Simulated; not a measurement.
# A sum rule for BaTiO₃

BaTiO₃, cubic, space group Pm3̄m (No. 221); a = 4.006 Å. The program computed the response with r²SCAN, from independent transitions between the bands, on a mesh of 6 × 6 × 6 k-points, with Gaussian lines of 0.17 eV full width.

All transitions between bands add to the electrons' share of the dielectric constant, ε∞, each weighted by the inverse of its energy.

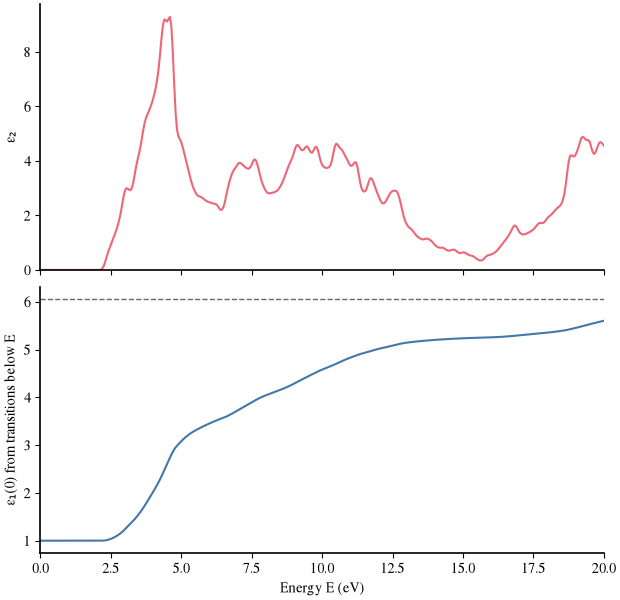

The lower curve adds up the transitions by ε₁(0) = 1 + (2/π) ∫ ε₂(E)/E dE, from zero to the energy on the axis. The dashed line marks where the run's own curve of ε₁ starts, 6.06. Half of what exceeds 1 is reached at 6.3 eV; transitions above 8 eV add 2.01. The integral ends at 5.60; the missing 0.45 belongs to transitions beyond the plot. Weighted with E instead of 1/E, the same integral counts electrons: up to 20 eV it comes to 15.5 electrons for each BaTiO₃.

Local fields, left out here, as a rule lower ε∞. Excitons are missing, so measured absorption is stronger near its onset. r²SCAN as a rule gives too small a gap, and with it too large a dielectric constant. As a pure bulk crystal this form is stable only at raised temperature.

Cost of the run (SCF and optical response, r2SCAN, BaTiO3, 5 atoms, k-mesh 6×6×6, cutoff 500 eV, dense mesh 6×6×6): 19 s of wall time on 4 threads of Intel Xeon Platinum 8259CL at 2.50GHz (Skylake/Cascade Lake), shared host.
